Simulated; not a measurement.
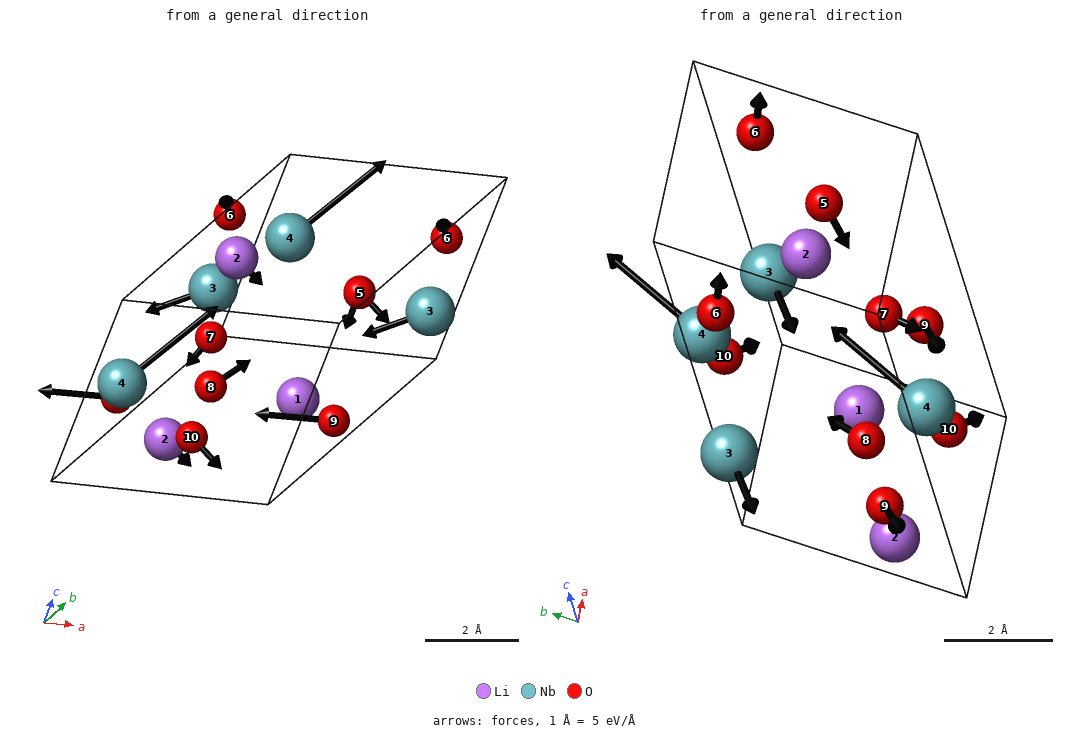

An orthographic spheres-only view of the structure, from two general directions. The cell (the run's own, in a reduced setting) is drawn as a box. The arrows are the computed forces on the atoms.

System: LiNbO3. Computational set-up: unnamed code, DFT r2SCAN, scalar-relativistic, plane waves, PAW, an energy cutoff of 500 eV, k-points about 0.25 Å⁻¹ apart, Gaussian smearing of 0.05 eV, no spin polarisation.

> Would an optimiser stop at this geometry?

No. The atoms still feel forces of up to about 11 eV/Å, far above a usual threshold of 0.01 to 0.03 eV/Å.

> Where is the maximum force, and how large is it?

Nb4, about 11 eV/Å.

The initial geometry was a structure as deposited in the Crystallography Open Database. The cell was then strained or its atoms displaced on purpose. It was the input of a calculation with the program.

Run time: the r2SCAN single point behind this (10 atoms in its input) needed 40 s on 2 threads of AMD EPYC 7R43 (Zen 3), with a peak memory of 1.1 GiB. The host was shared, and the program was a development build.
